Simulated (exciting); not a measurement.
System: SrO.

Input file:

```
<input>
  <title>SrO</title>
  <structure speciespath="./" tshift="false">
    <crystal scale="1">
      <basevect>0.000000000000 4.849604153627 4.849604153627</basevect>
      <basevect>4.849604153627 0.000000000000 4.849604153627</basevect>
      <basevect>4.849604153627 4.849604153627 0.000000000000</basevect>
    </crystal>
    <species speciesfile="Sr.xml" rmt="2.3">
      <atom coord="0.500000000000 0.500000000000 0.500000000000"/>
    </species>
    <species speciesfile="O.xml" rmt="1.45">
      <atom coord="0.000000000000 0.000000000000 0.000000000000"/>
    </species>
  </structure>
  <groundstate do="fromscratch" ngridk="9 9 9" rgkmax="7.5" gmaxvr="14" lmaxapw="10" lmaxmat="10" lmaxvr="8" xctype="GGA_PBE" stype="Gaussian" swidth="0.00040424" nempty="10" ValenceRelativity="iora*" epsengy="1e-05" epspot="1e-05" maxscl="60" tforce="true" outputlevel="normal"/>
  <properties>
    <chargedensityplot>
      <plot3d>
        <box grid="19 19 19">
          <origin coord="0 0 0"/>
          <point coord="1 0 0"/>
          <point coord="0 1 0"/>
          <point coord="0 0 1"/>
        </box>
      </plot3d>
    </chargedensityplot>
    <elfplot>
      <plot3d>
        <box grid="19 19 19">
          <origin coord="0 0 0"/>
          <point coord="1 0 0"/>
          <point coord="0 1 0"/>
          <point coord="0 0 1"/>
        </box>
      </plot3d>
    </elfplot>
    <exccplot>
      <plot3d>
        <box grid="19 19 19">
          <origin coord="0 0 0"/>
          <point coord="1 0 0"/>
          <point coord="0 1 0"/>
          <point coord="0 0 1"/>
        </box>
      </plot3d>
    </exccplot>
  </properties>
</input>
```

Command:

```sh
OMP_NUM_THREADS=1 exciting_smp
```

Below, planes, directions and counts refer to the conventional cell (a = 5.13 Å, b = 5.13 Å, c = 5.13 Å, α = 90.00°, β = 90.00°, γ = 90.00°).

Space group Fm-3m.

Theory: exciting Kohn-Sham DFT of a periodic cell, PBE, all-electron LAPW+lo, shipped species files in exciting.

What will maps of the electron density and electron localisation function show?

Sr–O (2.57 Å): the density is about 0.24 e/Å³ at the midpoint; the ELF is about 0.10 at the midpoint: a largely ionic contact.

Does the calculation make it a metal, or give it a gap?

It is gapped, with a Kohn–Sham gap of 3.4 eV on the k-point mesh, an upper bound to the gap of this method.

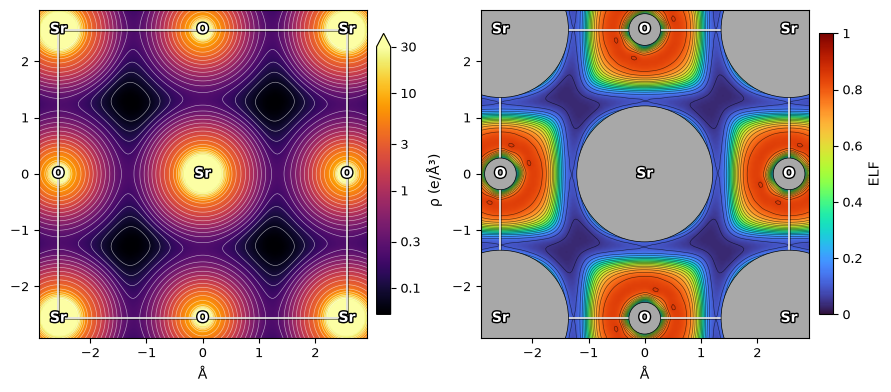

Computed electron density and electron localisation function on the (001) plane of the conventional cell, in this order. Grey discs cover the atomic cores in the ELF map. 

The calculation treats all electrons.

Timing: the PBE single point behind this (2 atoms in its input) took 6 min of wall time on one thread of Arm Neoverse V1. The host was shared with other jobs, which can slow a run.
